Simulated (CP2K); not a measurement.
**PBE0/cc-pVDZ run of C2H3F3 (1,1,1-trifluoroethane)**

Aim: the vertical singlet–triplet gap of C2H3F3 (1,1,1-trifluoroethane) at PBE0/cc-pVDZ, from 2 runs. 

The calculation is run with CP2K 2026.2.

1 further run of the same task is left out (it didn't finish).

**What was measured.**

NIST CCCBDB quotes, for the gas: dipole moment 2.32 D.

The results are compared with them further down.

## Step 1: The molecule

C2H3F3: 8 atoms, total charge 0, spin state singlet. SMILES: `CC(F)(F)F`. The shape is that of a PBE0-D4/def2-TZVP optimisation.

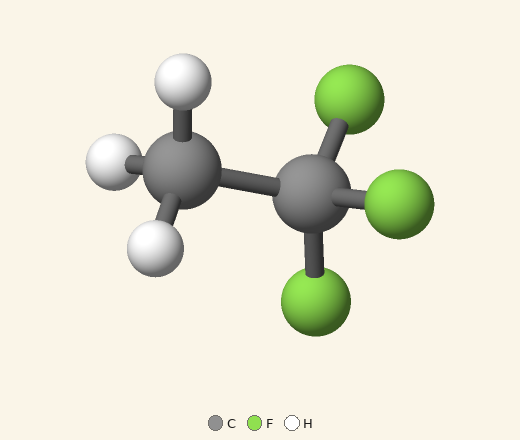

Viewed from a chosen angle; carbon grey, fluorine green, hydrogen white.

## Step 2: A single-point energy at PBE0/cc-pVDZ

File molecule.inp:

```
&GLOBAL
  PROJECT_NAME molecule
  RUN_TYPE ENERGY
  PRINT_LEVEL MEDIUM
&END GLOBAL
&FORCE_EVAL
  METHOD QS
  &DFT
    BASIS_SET_FILE_NAME ./cc_pvdz.basis
    POTENTIAL_FILE_NAME POTENTIAL
    CHARGE 0
    MULTIPLICITY 1
    &QS
      METHOD GAPW
      EPS_DEFAULT 1.0E-10
    &END QS
    &MGRID
      CUTOFF 280
      REL_CUTOFF 50
      NGRIDS 4
    &END MGRID
    &POISSON
      PERIODIC NONE
      POISSON_SOLVER MULTIPOLE
    &END POISSON
    &SCF
      SCF_GUESS ATOMIC
      EPS_SCF 1.0E-06
      MAX_SCF 40
      &OT ON
        MINIMIZER CG
        PRECONDITIONER FULL_ALL
      &END OT
      &OUTER_SCF
        EPS_SCF 1.0E-06
        MAX_SCF 5
      &END OUTER_SCF
    &END SCF
    &XC
      &XC_FUNCTIONAL
        &HYB_GGA_XC_PBEH
        &END HYB_GGA_XC_PBEH
      &END XC_FUNCTIONAL
      &HF
        FRACTION 0.25
        &SCREENING
          EPS_SCHWARZ 1.0E-10
          SCREEN_ON_INITIAL_P F
        &END SCREENING
        &INTERACTION_POTENTIAL
          POTENTIAL_TYPE COULOMB
        &END INTERACTION_POTENTIAL
        &MEMORY
          MAX_MEMORY 1050
        &END MEMORY
      &END HF
    &END XC
    &PRINT
      &MOMENTS
        PERIODIC F
        REFERENCE COM
        MAX_MOMENT 1
      &END MOMENTS
      &MO_CUBES
        NLUMO 1
        NHOMO -1
        WRITE_CUBE F
      &END MO_CUBES
      &LOWDIN ON
      &END LOWDIN
      &HIRSHFELD OFF
      &END HIRSHFELD
    &END PRINT
  &END DFT
  &SUBSYS
    &CELL
      ABC [angstrom] 10.2 9.6 10.1
      PERIODIC NONE
    &END CELL
    &COORD
      C     -0.615400    -0.141500     0.471500
      C      0.557600     0.109900    -0.423700
      F      1.692800    -0.382000     0.093900
      F      0.395200    -0.458200    -1.627700
      F      0.754200     1.420300    -0.629900
      H     -0.441600     0.335800     1.434900
      H     -0.738000    -1.214600     0.611200
      H     -1.512600     0.273100     0.014000
    &END COORD
    &TOPOLOGY
      &CENTER_COORDINATES
      &END CENTER_COORDINATES
    &END TOPOLOGY
    &KIND C
      BASIS_SET cc-pVDZ
      POTENTIAL ALL
      LEBEDEV_GRID 194
      RADIAL_GRID 100
    &END KIND
    &KIND F
      BASIS_SET cc-pVDZ
      POTENTIAL ALL
      LEBEDEV_GRID 194
      RADIAL_GRID 100
    &END KIND
    &KIND H
      BASIS_SET cc-pVDZ
      POTENTIAL ALL
      LEBEDEV_GRID 194
      RADIAL_GRID 100
    &END KIND
  &END SUBSYS
&END FORCE_EVAL
```

Launch:

```console
$ OMP_NUM_THREADS=1 cp2k.psmp -i molecule.inp -o molecule.out
```

The program printed:

```text
CP2K| version string:                                       CP2K version 2026.2
[...]
 GLOBAL| Method name                                                        CP2K
[...]
 GLOBAL| Run type                                                         ENERGY
[...]
 DFT| Spin restricted Kohn-Sham (RKS) calculation                            RKS
 DFT| Multiplicity                                                             1
[...]
 DFT| Charge                                                                   0
[...]
 FUNCTIONAL| HYB_GGA_XC_PBEH:
[...]
 QS| Method:                                                                GAPW
[...]
 QS| Density cutoff [a.u.]:                                                140.0
[...]
 QS| Relative density cutoff [a.u.]:                                        25.0
[...]
                             - Atoms:                                          8
[...]
                             - Spherical basis functions:                     85
[...]
 Number of electrons:                                                         42
[...]
     1 OT CG       0.15E+00    5.3     0.26767568      -364.1723935146 -3.64E+02
[...]
    28 OT CG       0.21E+00    1.2     0.00000075      -377.2096351479 -2.74E-10
  *** SCF run converged in    28 steps ***
[...]
  Overlap energy of the core charge distribution:               0.00000286724713
  Self energy of the core charge distribution:               -376.14708416910514
  Core Hamiltonian energy:                                    -27.10151231771408
  Hartree energy:                                              84.50467650666275
  Exchange-correlation energy:                                -11.73067114768941
  Hartree-Fock Exchange energy:                               -10.41735606530616
[...]
                     Mulliken Population Analysis
 #  Atom  Element  Kind  Atomic population                           Net charge
       1     C        1          6.102546                             -0.102546
       2     C        1          5.582876                              0.417124
       3     F        2          9.177366                             -0.177366
       4     F        2          9.177386                             -0.177386
       5     F        2          9.177119                             -0.177119
       6     H        3          0.927533                              0.072467
       7     H        3          0.927702                              0.072298
       8     H        3          0.927472                              0.072528
 # Total charge                             42.000000                  0.000000
[...]
  Dipole moment [Debye]
    X= -0.1680124E+01 Y= -0.3595125E+00 Z=  0.1282656E+01  Total=      2.1441250
[...]
 HOMO - LUMO gap [eV] :   12.828952
 ENERGY| Total FORCE_EVAL ( QS ) energy [hartree]           -377.209635147927258
[...]
```

Wall time 60 s (1 thread of Arm Neoverse V1, shared host); peak memory 0.6 GiB.

## Step 3: The triplet at the same level

File run.inp:

```
&GLOBAL
    PROJECT_NAME run
    RUN_TYPE ENERGY
    PRINT_LEVEL MEDIUM
&END GLOBAL
&FORCE_EVAL
    METHOD QS
    &DFT
        BASIS_SET_FILE_NAME ./cc_pvdz.basis
        POTENTIAL_FILE_NAME POTENTIAL
        CHARGE 0
        MULTIPLICITY 3
        UKS T
        &QS
            METHOD GAPW
            EPS_DEFAULT 1.0E-10
        &END QS
        # real-space grids
        &MGRID
            CUTOFF 280
            REL_CUTOFF 50
            NGRIDS 4
        &END MGRID
        # isolated system
        &POISSON
            PERIODIC NONE
            POISSON_SOLVER MULTIPOLE
        &END POISSON
        &SCF
            SCF_GUESS ATOMIC
            EPS_SCF 1.0E-07
            MAX_SCF 40
            &OT ON
                MINIMIZER CG
                PRECONDITIONER FULL_SINGLE_INVERSE
            &END OT
            &OUTER_SCF
                EPS_SCF 1.0E-07
                MAX_SCF 10
            &END OUTER_SCF
        &END SCF
        &XC
            &XC_FUNCTIONAL
                &HYB_GGA_XC_PBEH
                &END HYB_GGA_XC_PBEH
            &END XC_FUNCTIONAL
            &HF
                FRACTION 0.25
                &SCREENING
                    EPS_SCHWARZ 1.0E-10
                    SCREEN_ON_INITIAL_P F
                &END SCREENING
                &INTERACTION_POTENTIAL
                    POTENTIAL_TYPE COULOMB
                &END INTERACTION_POTENTIAL
                &MEMORY
                    MAX_MEMORY 1050
                &END MEMORY
            &END HF
        &END XC
        &PRINT
            &MOMENTS
                PERIODIC F
                REFERENCE COM
                MAX_MOMENT 1
            &END MOMENTS
            &MO_CUBES
                NLUMO 3
                NHOMO -1
                WRITE_CUBE F
            &END MO_CUBES
            &LOWDIN ON
            &END LOWDIN
            &HIRSHFELD OFF
            &END HIRSHFELD
        &END PRINT
    &END DFT
    # structure
    &SUBSYS
        &CELL
            ABC [angstrom] 10.2 9.6 10.1
            PERIODIC NONE
        &END CELL
        &COORD
            C     -0.615400    -0.141500     0.471500
            C      0.557600     0.109900    -0.423700
            F      1.692800    -0.382000     0.093900
            F      0.395200    -0.458200    -1.627700
            F      0.754200     1.420300    -0.629900
            H     -0.441600     0.335800     1.434900
            H     -0.738000    -1.214600     0.611200
            H     -1.512600     0.273100     0.014000
        &END COORD
        &TOPOLOGY
            &CENTER_COORDINATES
            &END CENTER_COORDINATES
        &END TOPOLOGY
        &KIND C
            BASIS_SET cc-pVDZ
            POTENTIAL ALL
            LEBEDEV_GRID 194
            RADIAL_GRID 100
        &END KIND
        &KIND F
            BASIS_SET cc-pVDZ
            POTENTIAL ALL
            LEBEDEV_GRID 194
            RADIAL_GRID 100
        &END KIND
        &KIND H
            BASIS_SET cc-pVDZ
            POTENTIAL ALL
            LEBEDEV_GRID 194
            RADIAL_GRID 100
        &END KIND
    &END SUBSYS
&END FORCE_EVAL
```

Launch:

```console
$ OMP_NUM_THREADS=1 cp2k.psmp -i run.inp > run.out 2>&1
```

The program printed (excerpt; [...] marks lines left out):

```text
CP2K| version string:                                       CP2K version 2026.2
[...]
 GLOBAL| Method name                                                        CP2K
[...]
 GLOBAL| Run type                                                         ENERGY
[...]
 DFT| Spin unrestricted (spin-polarized) Kohn-Sham calculation               UKS
 DFT| Multiplicity                                                             3
[...]
 DFT| Charge                                                                   0
[...]
 FUNCTIONAL| HYB_GGA_XC_PBEH:
[...]
 QS| Method:                                                                GAPW
[...]
 QS| Density cutoff [a.u.]:                                                140.0
[...]
 QS| Relative density cutoff [a.u.]:                                        25.0
[...]
                             - Atoms:                                          8
[...]
                             - Spherical basis functions:                     85
[...]
 Number of electrons:                                                         22
[...]
     1 OT CG       0.80E-01    6.2     0.26549225      -365.0689531203 -3.65E+02
[...]
     9 OT CG       0.26E-02    2.2     0.00000008      -376.7962445422 -5.68E-14
  *** SCF run converged in     9 steps ***
[...]
  Overlap energy of the core charge distribution:               0.00000286724713
  Self energy of the core charge distribution:               -376.14708416910514
  Core Hamiltonian energy:                                    -27.20307982722195
  Hartree energy:                                              84.92065377927676
  Exchange-correlation energy:                                -11.63042013404723
  Hartree-Fock Exchange energy:                               -10.36379411426198
[...]
                     Mulliken Population Analysis
 #  Atom  Element  Kind  Atomic population (alpha,beta) Net charge  Spin moment
       1     C        1         2.981266     2.700273     0.318461     0.280994
       2     C        1         2.820491     2.734385     0.445124     0.086106
       3     F        2         4.578695     4.541619    -0.120314     0.037076
       4     F        2         4.625598     4.420746    -0.046344     0.204851
[...]
  Dipole moment [Debye]
    X= -0.2667238E+00 Y= -0.1248699E+01 Z= -0.2766080E+01  Total=      3.0465704
[...]
 HOMO - LUMO gap [eV] :    2.585717
 ENERGY| Total FORCE_EVAL ( QS ) energy [hartree]           -376.796244542213742
[...]
```

Wall time 23 min (1 thread of Arm Neoverse V1, shared host); peak memory 0.74 GiB.

## Step 4: Summary of results

Level: PBE0/cc-pVDZ.

| quantity | value |
| --- | --- |
| singlet: total energy | -377.20964 Eh |
| singlet: dipole moment | 2.14 D |
| singlet: HOMO energy | -10.61 eV |
| singlet: LUMO energy | 2.22 eV |
| singlet: HOMO–LUMO gap | 12.83 eV |
| triplet: total energy | -376.79624 Eh |
| triplet: dipole moment | 3.05 D |
| triplet: HOMO energy (highest over α and β) | -0.59 eV |
| triplet: ⟨S²⟩ | 2.005 |
| vertical energy of the triplet above the singlet | 11.249 eV |

What this shows: At this shape the triplet lies 11.25 eV (259 kcal/mol) above the singlet. At PBE0/cc-pVDZ: Experiment gives 2.32 D for the dipole moment (NIST CCCBDB), so the computed value is 0.18 D (8 %) too low.
